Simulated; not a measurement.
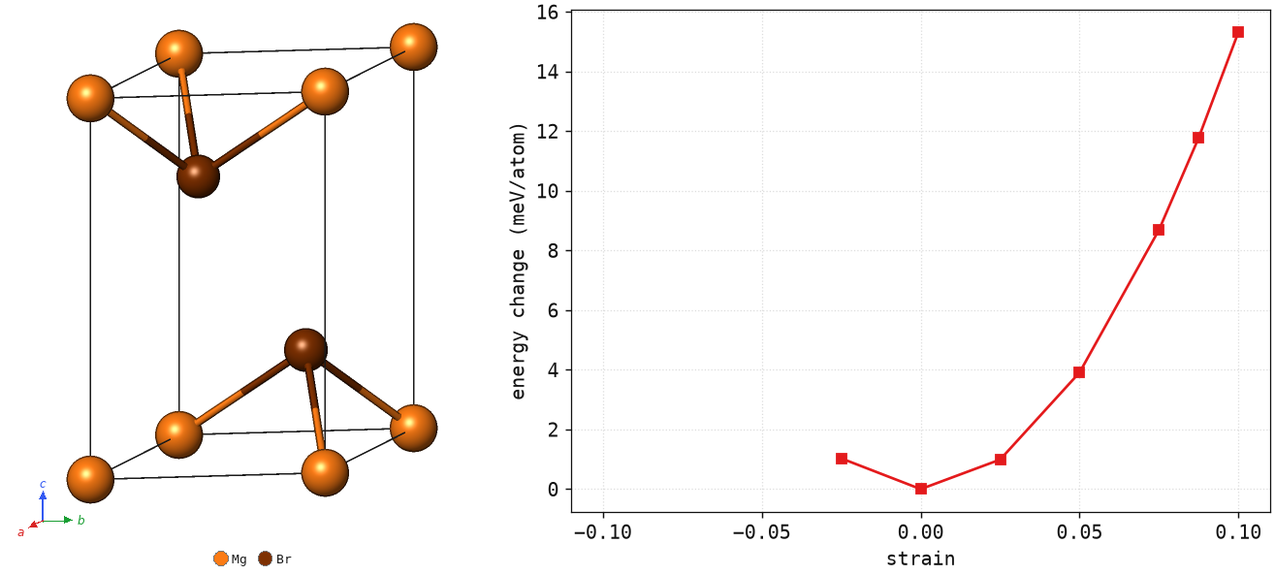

The figure shows the energy change against strain for MgBr₂, space group P-3m1 (No. 164). The cell is drawn beside the plot.

Structure:
```yaml
crystal:
  lattice:
    - [3.81000, 0.00000, 0.00000]
    - [-1.90500, 3.29956, 0.00000]
    - [0.00000, 0.00000, 6.26000]
  atoms:
    - { symbol: Mg, position: [0.00000, 0.00000, 0.00000] }
    - { symbol: Br, position: [0.33333, 0.66667, 0.25000] }
    - { symbol: Br, position: [0.66667, 0.33333, 0.75000] }
```

Computed with an electronic-structure code: homogeneous strain of a crystal along one Voigt pattern with engineering shear, fractional coordinates fixed, by plane-wave density functional theory with PAW datasets, free energies less that of the undisturbed cell; scalar-relativistic. Level: PBEsol, no spin polarisation.

```csv
setting,value
wave cutoff,420 eV
k mesh,6×6×4
occupations,Gaussian
smearing width,0.05 eV
k shift,"(0, 0, 0) (mesh steps)"
start,as given
strain pattern,"(0, 0, 0, 1, 0, 0) (xx yy zz yz xz xy with engineering shear)"
```

The points at strain −0.1000, −0.0750 and −0.0500 are left out of the plot. What values does the calculation give there?

| strain | energy change (meV/atom) |
| --- | --- |
| −0.1000 | 17.65 |
| −0.0750 | 9.66 |
| −0.0500 | 4.19 |

Caveats: reference crystal is not relaxed.

Timing: 10 of the runs behind this (PBEsol single point; inputs of 3 atoms) needed 2.7 to 4.2 s of wall time each (median 3.1 s), on one thread of Arm Neoverse V1. Launch command: `dft run input.yaml --threads 1 --pin off --max-ram 2560MiB --backend cpu --events-out ev --progress --plain --runs-dir out`. The hosts were shared with other jobs. The program was a development build.
